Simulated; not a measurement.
**Al₄H: geometry relaxation (part 1 of 3)**

- system: Al₄H (slab, 5 atoms in the cell)
- method: DFT PBE, scalar-relativistic, plane waves, PAW, PAW set soft_1, no spin polarisation

The structure derives from an entry of the Crystallography Open Database. The input holds or restrains some coordinates. Forces given for the steps count only the free coordinates. Figures and captions count atoms from 1; the log counts them from 0 in places.

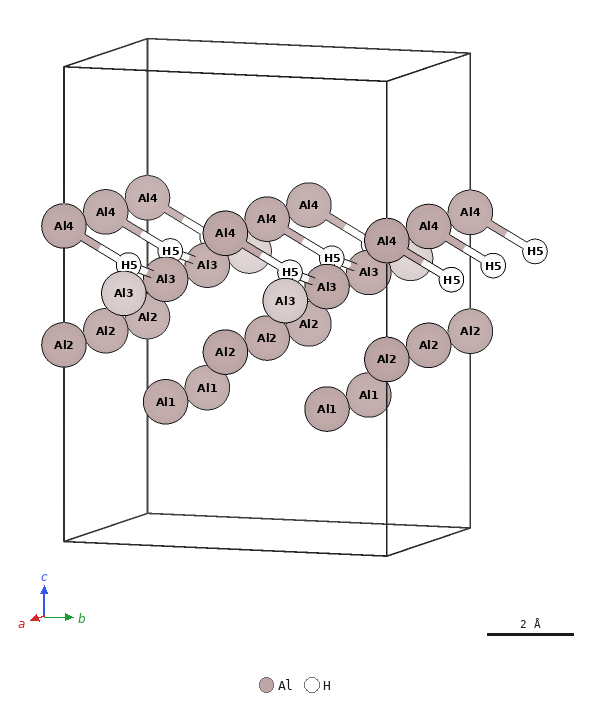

The input geometry (ball-and-stick view of the 2 × 2 repeat of the cell, with the vacuum cut short, seen slightly off an axis; neighbours outside the cell are drawn fainter; atoms are numbered from 1 in the order of the input). An atom can appear more than once, as a periodic image.

**Input file**
```yaml
crystal:
  lattice:
    - [2.8567582918, 0.0, 0.0]
    - [0.0, 4.0400663207, 0.0]
    - [0.0, 0.0, 19.7432786849]
  atoms:
    - { symbol: Al, position: [0.5, 0.5, 0.2026005946] }
    - { symbol: Al, position: [0.0, 0.0, 0.2749482107] }
    - { symbol: Al, position: [0.5, 0.5, 0.3495466413] }
    - { symbol: Al, position: [0.0, 0.0, 0.4175232907] }
    - { symbol: H, position: [0.0, 0.4, 0.3741473899] }
basis:
  ecutwfc: 420
kpoints:
  mp_grid: { grid: [9, 7, 1] }
hamiltonian:
  xc: pbe
  pseudopotentials: { kind: paw, paw: { folder: soft_1 } }
scf:
  occupations: { method: gaussian, width: 0.1 }
output:
  forces: true
  eigenvalues: true
  write_density: true
  write_potential: true
  elf: true
  volumetric_format: npy
relax:
  adjacent_minimum: "off"
  f_tol: 0.025
  max_steps: 16
  constraints: [{ sites: [0, 1, 2, 3] }, { sites: [4], fix: xy }]
efield:
  axis: 3
  dipole_correction: true
  ramp_width: 0.04
```

Hardware: 1 thread of Arm Neoverse V1, 24 GiB of memory available, shared host.

Command:
```bash
dft run input.yaml --threads 1 --pin off --max-ram 3072MiB --backend cpu --events-out ev --progress --plain --runs-dir out
```

**The program's output**
```
Engine: dft, aarch64-unknown-linux-gnu
Pseudopotentials: kind: paw
Pseudopotential: Al, paw, valence charge 3, recommended cutoff 420 eV (normal), [file]
Pseudopotential: H, paw, valence charge 1, recommended cutoff 420 eV (normal), [file]
Functional definition: PBE
  parameter kappa = 0.804
  parameter beta = 0.06672455060314922
  exchange = pbe_x(kappa = kappa, mu = beta*pi^2/3)
  correlation = pbe_c(beta = beta)
Crystal: 5 atoms, lattice volume = 227.867 Å³
Basis set: ecut = 420 eV, 4481 PW (Γ), exchange–correlation on 40×60×270 points (8 copies of the dense FFT grid, shifted against one another)
Bands: 12, of which v1, the nominal top of the filled ones, is band 7 counted from 1 (6 counted from 0)
Symmetry: 2 space group operations
Space group: Pm (ITA 6), of the structure as read, at distance tolerance 6.1e-5 Å
k-points: 20 of 63 (time reversal used)
Non-local potential: Al, projectors of the file, l = 0: 2, l = 1: 2, l = 2: 1
Non-local potential: H, projectors of the file, l = 0: 2, l = 1: 1
PAW form: soft (Blöchl's): semilocal exchange-correlation on the pseudo side does not see the compensation charge
PAW one-centre angular grid: Al, 110 points (default); XC on 64 Gauss nodes
PAW one-centre angular grid: H, 110 points (default); XC on 64 Gauss nodes
Initial density: superposition of atomic densities (neutral atoms: chi_scale 0, normalization atom)
Initial wavefunctions: pseudopotential atomic-orbital guess
Functional: x = pbe(κ = 0.804, μ = 0.2195149727645171), c = pbe(β = 0.06672455060314922)
SCF iter   1: F=—  HF=-2164.589828 eV  |F-HF|=—  |Δ(HF+E_count)|=         —  Δρ=3.01e-2  dr2=7.56e0  ethr=3.10e-3  p=-0.000 e·Å  D=-1.82e-6 V/Å  ΔV_dip=0.00 eV  dr2_dipole=9.42e-2  V_vac-E_F(+/−)=6.34/6.34 eV  ⟨swp⟩=9.3  Hψ=2267  notcnv=0
efield: sawtooth ramp at fractional position 0.7901 (placed from the atoms, in the widest stretch of the axis that holds none; the zero of the levels goes with the place), width 0.0400; the density the first Hamiltonian is built on has a dipole p = -0.000 e·Å; the dipole correction subtracts the counter field D = -1.82e-6 V/Å, which shifts the + side's vacuum level by +0.00 eV against the − side's; the planar-averaged density in the ramp window peaks in size at 1.5e-6 e/Å³
preconditioner: auto → LDOS  [metal: Δε(μ)=0.056 eV  Ē_g=7.386 eV  σ=0.100 eV  W_gap=0.30  n_scr=20 (ndim 8)  ℏωp=8.8 eV  f_vac=0.520  D(μ)=3.55/eV (n_scr^D=16)  β→1.0]
SCF iter   2: F=—  HF=-2163.121587 eV  |F-HF|=—  |Δ(HF+E_count)|=    1.47e0  Δρ=1.31e-2  dr2=1.04e0  ethr=3.10e-3  p=0.026 e·Å  D=2.05e-2 V/Å  ΔV_dip=-0.41 eV  dr2_dipole=3.64e-2  V_vac-E_F(+/−)=3.52/3.93 eV  ⟨swp⟩=3.4  Hψ=705  notcnv=0  defer=21
SCF iter   3: F=—  HF=-2163.081497 eV  |F-HF|=—  |Δ(HF+E_count)|=   4.01e-2  Δρ=4.98e-3  dr2=1.79e-1  ethr=3.10e-3  p=0.008 e·Å  D=5.96e-3 V/Å  ΔV_dip=-0.12 eV  dr2_dipole=1.54e-2  V_vac-E_F(+/−)=4.17/4.29 eV  ⟨swp⟩=3.8  Hψ=614  notcnv=0  defer=17
SCF iter   4: F=—  HF=-2163.062150 eV  |F-HF|=—  |Δ(HF+E_count)|=   1.93e-2  Δρ=1.62e-3  dr2=1.37e-2  ethr=1.38e-3  p=0.004 e·Å  D=3.20e-3 V/Å  ΔV_dip=-0.06 eV  dr2_dipole=3.10e-3  V_vac-E_F(+/−)=3.92/3.98 eV  ⟨swp⟩=2.4  Hψ=365  notcnv=0  defer=16
SCF iter   5: F=—  HF=-2163.061005 eV  |F-HF|=—  |Δ(HF+E_count)|=   1.15e-3  Δρ=5.00e-4  dr2=1.16e-3  ethr=1.05e-4  p=0.000 e·Å  D=1.54e-4 V/Å  ΔV_dip=-0.00 eV  dr2_dipole=1.50e-4  V_vac-E_F(+/−)=3.86/3.86 eV  ⟨swp⟩=2.5  Hψ=369  notcnv=0  defer=16
SCF iter   6: F=—  HF=-2163.061042 eV  |F-HF|=—  |Δ(HF+E_count)|=   3.74e-5  Δρ=1.69e-4  dr2=1.24e-4  ethr=8.92e-6  p=-0.001 e·Å  D=-6.74e-4 V/Å  ΔV_dip=0.01 eV  dr2_dipole=4.14e-6  V_vac-E_F(+/−)=3.86/3.85 eV  ⟨swp⟩=2.0  Hψ=356  notcnv=0  defer=16
SCF iter   7: F=-2163.061044 eV  HF=-2163.061047 eV  |F-HF|=3.40e-6  |Δ(HF+E_count)|=   4.55e-6  Δρ=4.95e-5  dr2=1.06e-5  ethr=1.20e-7  p=-0.001 e·Å  D=-8.64e-4 V/Å  ΔV_dip=0.02 eV  dr2_dipole=2.03e-7  V_vac-E_F(+/−)=3.86/3.85 eV  ⟨swp⟩=18.9  Hψ=2860  notcnv=0
SCF 1 converged in 7 iterations: F = -2163.061044 eV  dr2 = 1.06e-5
  greatest PAW one-centre occupation: 0.489 electrons in one spin orbital (limit 2), on the Al atom at site 3 (counted from 0), in its partial waves of l = 0
relax step   1: F+E_penalty+E_count = -2163.06104351 eV  Δ(F+E_penalty+E_count) = +0.000e0 eV  max|allowed force component| = 1.576e0 eV/Å  Δτ_max = 0.0000 Å  (7 SCF iters, dr2 threshold 1.56e-5 eV, accepted)
Initial density: handed on by an earlier stage of this run
Initial wavefunctions: those handed on with the density
iter 1 solved again at ethr=7.70e-4 eV; its pass at ethr=3.10e-3 eV (dr2=1.00e-1 eV) is discarded
SCF iter   1: F=—  HF=-2163.386035 eV  |F-HF|=—  |Δ(HF+E_count)|=         —  Δρ=7.92e-3  dr2=9.88e-2  ethr=7.70e-4  p=-0.001 e·Å  D=-8.60e-4 V/Å  ΔV_dip=0.02 eV  dr2_dipole=1.72e-3  V_vac-E_F(+/−)=3.87/3.85 eV  ⟨swp⟩=1.1  Hψ=1330  notcnv=0  defer=12
efield: sawtooth ramp at fractional position 0.7901 (handed on by an earlier solve), width 0.0400; the density the first Hamiltonian is built on has a dipole p = -0.001 e·Å; the dipole correction subtracts the counter field D = -8.60e-4 V/Å, which shifts the + side's vacuum level by +0.02 eV against the − side's; the planar-averaged density in the ramp window peaks in size at 1.4e-6 e/Å³
preconditioner: auto → LDOS  [metal: Δε(μ)=0.034 eV  Ē_g=6.942 eV  σ=0.100 eV  W_gap=0.19  n_scr=20 (ndim 8)  ℏωp=8.9 eV  f_vac=0.543  D(μ)=3.33/eV (n_scr^D=16)  β→1.0]
SCF iter   2: F=—  HF=-2163.365163 eV  |F-HF|=—  |Δ(HF+E_count)|=   2.09e-2  Δρ=1.51e-3  dr2=8.16e-3  ethr=7.60e-4  p=-0.003 e·Å  D=-2.66e-3 V/Å  ΔV_dip=0.05 eV  dr2_dipole=3.35e-8  V_vac-E_F(+/−)=3.88/3.82 eV  ⟨swp⟩=2.0  Hψ=442  notcnv=0  defer=12
SCF iter   3: F=—  HF=-2163.364913 eV  |F-HF|=—  |Δ(HF+E_count)|=   2.50e-4  Δρ=4.38e-4  dr2=1.24e-3  ethr=6.27e-5  p=-0.003 e·Å  D=-2.28e-3 V/Å  ΔV_dip=0.04 eV  dr2_dipole=3.45e-6  V_vac-E_F(+/−)=3.86/3.81 eV  ⟨swp⟩=2.0  Hψ=393  notcnv=0  defer=14
SCF iter   4: F=—  HF=-2163.364792 eV  |F-HF|=—  |Δ(HF+E_count)|=   1.21e-4  Δρ=1.64e-4  dr2=1.02e-4  ethr=9.50e-6  p=-0.003 e·Å  D=-2.44e-3 V/Å  ΔV_dip=0.05 eV  dr2_dipole=2.01e-7  V_vac-E_F(+/−)=3.86/3.81 eV  ⟨swp⟩=2.5  Hψ=370  notcnv=0  defer=14
SCF iter   5: F=-2163.364777 eV  HF=-2163.364796 eV  |F-HF|=1.81e-5  |Δ(HF+E_count)|=   3.24e-6  Δρ=6.42e-5  dr2=2.80e-5  ethr=7.69e-7  p=-0.003 e·Å  D=-2.47e-3 V/Å  ΔV_dip=0.05 eV  dr2_dipole=1.35e-6  V_vac-E_F(+/−)=3.86/3.81 eV  ⟨swp⟩=16.9  Hψ=2586  notcnv=0
SCF 2 converged in 5 iterations: F = -2163.364777 eV  dr2 = 2.80e-5
  greatest PAW one-centre occupation: 0.486 electrons in one spin orbital (limit 2), on the Al atom at site 0 (counted from 0), in its partial waves of l = 0
relax step   2: F+E_penalty+E_count = -2163.36477742 eV  Δ(F+E_penalty+E_count) = -3.037e-1 eV  max|allowed force component| = 1.381e0 eV/Å  Δτ_max = 0.1978 Å  (5 SCF iters, dr2 threshold 1.00e-4 eV, accepted)
iter 1 solved again at ethr=6.80e-4 eV; its pass at ethr=3.10e-3 eV (dr2=8.84e-2 eV) is discarded
SCF iter   1: F=—  HF=-2163.608662 eV  |F-HF|=—  |Δ(HF+E_count)|=         —  Δρ=7.31e-3  dr2=9.03e-2  ethr=6.80e-4  p=-0.003 e·Å  D=-2.48e-3 V/Å  ΔV_dip=0.05 eV  dr2_dipole=3.87e-3  V_vac-E_F(+/−)=3.87/3.82 eV  ⟨swp⟩=1.1  Hψ=1308  notcnv=0  defer=13
efield: sawtooth ramp at fractional position 0.7901 (handed on by an earlier solve), width 0.0400; the density the first Hamiltonian is built on has a dipole p = -0.003 e·Å; the dipole correction subtracts the counter field D = -2.48e-3 V/Å, which shifts the + side's vacuum level by +0.05 eV against the − side's; the planar-averaged density in the ramp window peaks in size at 1.1e-6 e/Å³
preconditioner: auto → LDOS  [metal: Δε(μ)=0.009 eV  Ē_g=6.921 eV  σ=0.100 eV  W_gap=0.05  n_scr=20 (ndim 8)  ℏωp=8.9 eV  f_vac=0.543  D(μ)=3.06/eV (n_scr^D=10)  β→1.0]
SCF iter   2: F=—  HF=-2163.589266 eV  |F-HF|=—  |Δ(HF+E_count)|=   1.94e-2  Δρ=1.25e-3  dr2=4.48e-3  ethr=6.80e-4  p=-0.005 e·Å  D=-3.86e-3 V/Å  ΔV_dip=0.08 eV  dr2_dipole=4.56e-5  V_vac-E_F(+/−)=3.87/3.79 eV  ⟨swp⟩=2.1  Hψ=426  notcnv=0  defer=13
SCF iter   3: F=—  HF=-2163.589641 eV  |F-HF|=—  |Δ(HF+E_count)|=   3.74e-4  Δρ=3.27e-4  dr2=7.33e-4  ethr=3.45e-5  p=-0.004 e·Å  D=-2.83e-3 V/Å  ΔV_dip=0.06 eV  dr2_dipole=6.29e-5  V_vac-E_F(+/−)=3.84/3.79 eV  ⟨swp⟩=2.0  Hψ=382  notcnv=0  defer=14
SCF iter   4: F=—  HF=-2163.589614 eV  |F-HF|=—  |Δ(HF+E_count)|=   2.66e-5  Δρ=1.28e-4  dr2=5.64e-5  ethr=7.69e-7  p=-0.004 e·Å  D=-2.98e-3 V/Å  ΔV_dip=0.06 eV  dr2_dipole=2.17e-6  V_vac-E_F(+/−)=3.84/3.78 eV  ⟨swp⟩=17.9  Hψ=2750  notcnv=0
SCF iter   5: F=-2163.589614 eV  HF=-2163.589617 eV  |F-HF|=2.98e-6  |Δ(HF+E_count)|=   3.28e-6  Δρ=3.91e-5  dr2=7.57e-6  ethr=4.34e-7  p=-0.004 e·Å  D=-2.85e-3 V/Å  ΔV_dip=0.06 eV  dr2_dipole=1.49e-8  V_vac-E_F(+/−)=3.84/3.78 eV  ⟨swp⟩=16.4  Hψ=2392  notcnv=0
SCF 3 converged in 5 iterations: F = -2163.589614 eV  dr2 = 7.57e-6
  Residual-converged pass: ⟨swp⟩=1.1  Hψ=322  notcnv=0  max |occ|·‖R‖ = 7.0e-9 eV (tolerance 1.0e-8 eV)  dr2=7.57e-6  dr2_onsite=1.38e-7  max |Δocc| = 2.5e-10
  greatest PAW one-centre occupation: 0.487 electrons in one spin orbital (limit 2), on the Al atom at site 0 (counted from 0), in its partial waves of l = 0
relax step   3: F+E_penalty+E_count = -2163.58961431 eV  Δ(F+E_penalty+E_count) = -2.248e-1 eV  max|allowed force component| = 9.190e-1 eV/Å  Δτ_max = 0.1950 Å  (5 SCF iters, dr2 threshold 1.00e-4 eV, accepted)
iter 1 solved again at ethr=6.54e-4 eV; its pass at ethr=3.10e-3 eV (dr2=8.50e-2 eV) is discarded
SCF iter   1: F=—  HF=-2163.744112 eV  |F-HF|=—  |Δ(HF+E_count)|=         —  Δρ=6.88e-3  dr2=8.85e-2  ethr=6.54e-4  p=-0.004 e·Å  D=-2.85e-3 V/Å  ΔV_dip=0.06 eV  dr2_dipole=5.25e-3  V_vac-E_F(+/−)=3.84/3.78 eV  ⟨swp⟩=1.0  Hψ=1302  notcnv=0  defer=13
efield: sawtooth ramp at fractional position 0.7901 (handed on by an earlier solve), width 0.0400; the density the first Hamiltonian is built on has a dipole p = -0.004 e·Å; the dipole correction subtracts the counter field D = -2.85e-3 V/Å, which shifts the + side's vacuum level by +0.06 eV against the − side's; the planar-averaged density in the ramp window peaks in size at 1.4e-6 e/Å³
preconditioner: auto → LDOS  [metal: Δε(μ)=0.043 eV  Ē_g=6.879 eV  σ=0.100 eV  W_gap=0.23  n_scr=20 (ndim 8)  ℏωp=8.9 eV  f_vac=0.543  D(μ)=2.98/eV (n_scr^D=8)  β→1.0]
SCF iter   2: F=—  HF=-2163.725343 eV  |F-HF|=—  |Δ(HF+E_count)|=   1.88e-2  Δρ=1.16e-3  dr2=4.09e-3  ethr=6.54e-4  p=-0.007 e·Å  D=-5.26e-3 V/Å  ΔV_dip=0.10 eV  dr2_dipole=3.00e-5  V_vac-E_F(+/−)=3.86/3.76 eV  ⟨swp⟩=2.2  Hψ=423  notcnv=0  defer=13
SCF iter   3: F=—  HF=-2163.725785 eV  |F-HF|=—  |Δ(HF+E_count)|=   4.41e-4  Δρ=3.30e-4  dr2=1.34e-3  ethr=3.14e-5  p=-0.002 e·Å  D=-1.64e-3 V/Å  ΔV_dip=0.03 eV  dr2_dipole=3.95e-4  V_vac-E_F(+/−)=3.80/3.77 eV  ⟨swp⟩=2.0  Hψ=388  notcnv=0  defer=14
SCF iter   4: F=—  HF=-2163.725727 eV  |F-HF|=—  |Δ(HF+E_count)|=   5.74e-5  Δρ=1.50e-4  dr2=1.19e-4  ethr=1.03e-5  p=-0.003 e·Å  D=-2.59e-3 V/Å  ΔV_dip=0.05 eV  dr2_dipole=1.68e-5  V_vac-E_F(+/−)=3.81/3.76 eV  ⟨swp⟩=1.6  Hψ=279  notcnv=0  defer=14
SCF iter   5: F=-2163.725711 eV  HF=-2163.725721 eV  |F-HF|=1.08e-5  |Δ(HF+E_count)|=   5.82e-6  Δρ=4.00e-5  dr2=1.37e-5  ethr=7.69e-7  p=-0.003 e·Å  D=-2.52e-3 V/Å  ΔV_dip=0.05 eV  dr2_dipole=2.10e-6  V_vac-E_F(+/−)=3.81/3.76 eV  ⟨swp⟩=17.2  Hψ=2593  notcnv=0
SCF 4 converged in 5 iterations: F = -2163.725711 eV  dr2 = 1.37e-5
relax step   4: F+E_penalty+E_count = -2163.72571066 eV  Δ(F+E_penalty+E_count) = -1.361e-1 eV  max|allowed force component| = 4.984e-1 eV/Å  Δτ_max = 0.1950 Å  (5 SCF iters, dr2 threshold 1.00e-4 eV, accepted)
iter 1 solved again at ethr=6.74e-4 eV; its pass at ethr=3.10e-3 eV (dr2=8.76e-2 eV) is discarded
SCF iter   1: F=—  HF=-2163.814324 eV  |F-HF|=—  |Δ(HF+E_count)|=         —  Δρ=6.65e-3  dr2=9.14e-2  ethr=6.74e-4  p=-0.003 e·Å  D=-2.52e-3 V/Å  ΔV_dip=0.05 eV  dr2_dipole=6.04e-3  V_vac-E_F(+/−)=3.80/3.75 eV  ⟨swp⟩=1.1  Hψ=1328  notcnv=0  defer=13
efield: sawtooth ramp at fractional position 0.7901 (handed on by an earlier solve), width 0.0400; the density the first Hamiltonian is built on has a dipole p = -0.003 e·Å; the dipole correction subtracts the counter field D = -2.52e-3 V/Å, which shifts the + side's vacuum level by +0.05 eV against the − side's; the planar-averaged density in the ramp window peaks in size at 1.6e-6 e/Å³
preconditioner: auto → LDOS  [metal: Δε(μ)=0.052 eV  Ē_g=6.825 eV  σ=0.100 eV  W_gap=0.29  n_scr=20 (ndim 8)  ℏωp=8.9 eV  f_vac=0.543  D(μ)=3.43/eV (n_scr^D=16)  β→1.0]
SCF iter   2: F=—  HF=-2163.795454 eV  |F-HF|=—  |Δ(HF+E_count)|=   1.89e-2  Δρ=1.22e-3  dr2=5.12e-3  ethr=6.74e-4  p=-0.007 e·Å  D=-5.34e-3 V/Å  ΔV_dip=0.11 eV  dr2_dipole=3.36e-8  V_vac-E_F(+/−)=3.86/3.76 eV  ⟨swp⟩=2.5  Hψ=420  notcnv=0  defer=13
SCF iter   3: F=—  HF=-2163.795981 eV  |F-HF|=—  |Δ(HF+E_count)|=   5.26e-4  Δρ=4.18e-4  dr2=2.45e-3  ethr=3.94e-5  p=-0.001 e·Å  D=-6.23e-4 V/Å  ΔV_dip=0.01 eV  dr2_dipole=8.46e-4  V_vac-E_F(+/−)=3.78/3.77 eV  ⟨swp⟩=2.0  Hψ=391  notcnv=0  defer=14
SCF iter   4: F=—  HF=-2163.795861 eV  |F-HF|=—  |Δ(HF+E_count)|=   1.20e-4  Δρ=1.65e-4  dr2=1.94e-4  ethr=1.89e-5  p=-0.003 e·Å  D=-2.14e-3 V/Å  ΔV_dip=0.04 eV  dr2_dipole=3.25e-5  V_vac-E_F(+/−)=3.81/3.76 eV  ⟨swp⟩=1.4  Hψ=258  notcnv=0  defer=14
SCF iter   5: F=-2163.795847 eV  HF=-2163.795858 eV  |F-HF|=1.11e-5  |Δ(HF+E_count)|=   3.01e-6  Δρ=3.72e-5  dr2=1.37e-5  ethr=5.62e-7  p=-0.003 e·Å  D=-2.01e-3 V/Å  ΔV_dip=0.04 eV  dr2_dipole=2.85e-6  V_vac-E_F(+/−)=3.81/3.77 eV  ⟨swp⟩=18.1  Hψ=2679  notcnv=0
SCF 5 converged in 5 iterations: F = -2163.795847 eV  dr2 = 1.37e-5
  greatest PAW one-centre occupation: 0.485 electrons in one spin orbital (limit 2), on the Al atom at site 0 (counted from 0), in its partial waves of l = 0
relax step   5: F+E_penalty+E_count = -2163.79584672 eV  Δ(F+E_penalty+E_count) = -7.014e-2 eV  max|allowed force component| = 2.491e-1 eV/Å  Δτ_max = 0.2000 Å  (5 SCF iters, dr2 threshold 7.31e-5 eV, accepted)
iter 1 solved again at ethr=7.15e-4 eV; its pass at ethr=3.10e-3 eV (dr2=9.29e-2 eV) is discarded
```

Time and hardware: the PBE relaxation behind this (5 atoms in its input) took 78 s of wall time on one thread of Arm Neoverse V1. The machine was shared, so the time is rough. The program was a development build.
